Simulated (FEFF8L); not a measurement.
# GdPd₃: extended fine structure at the Pd K edge

GdPd₃ (space group Pm3̄m, No. 221), with a = 4.080 Å. The EXAFS of the Pd atoms was computed with FEFF from the structure: scattering paths within 6 Å, amplitude factor 1. Left: the oscillations, weighted by k². Right: the size of their Fourier transform over k from 3 to 14.5 1/Å. Ticks at the foot mark the neighbours' distances.

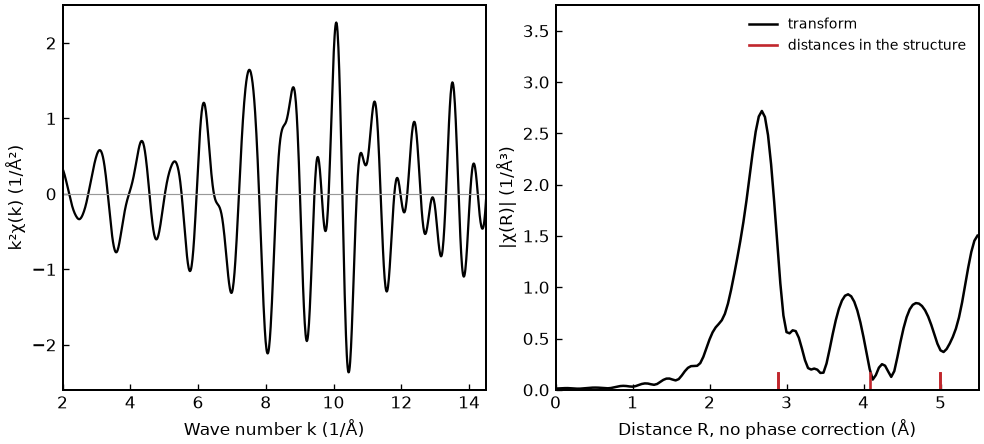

The nearest neighbours are eight Pd at 2.88 Å, four Gd at 2.88 Å, six Pd at 4.08 Å, 16 Pd at 5.00 Å and eight Gd at 5.00 Å. The transform's peaks needn't stand at these distances: no phase correction is made, shells interfere, scattering over several neighbours adds peaks of its own, and a heavy neighbour alone can give two peaks. The damping is that of 77 K in a Debye model with an assumed Debye temperature of 220 K. One Debye temperature serves for all pairs, so stiff bonds are damped too much and soft ones too little.

Run time: 7.5 s on 1 thread of Arm Neoverse V2, shared host (FEFF8L, EXAFS paths, GdPd3, core hole full).
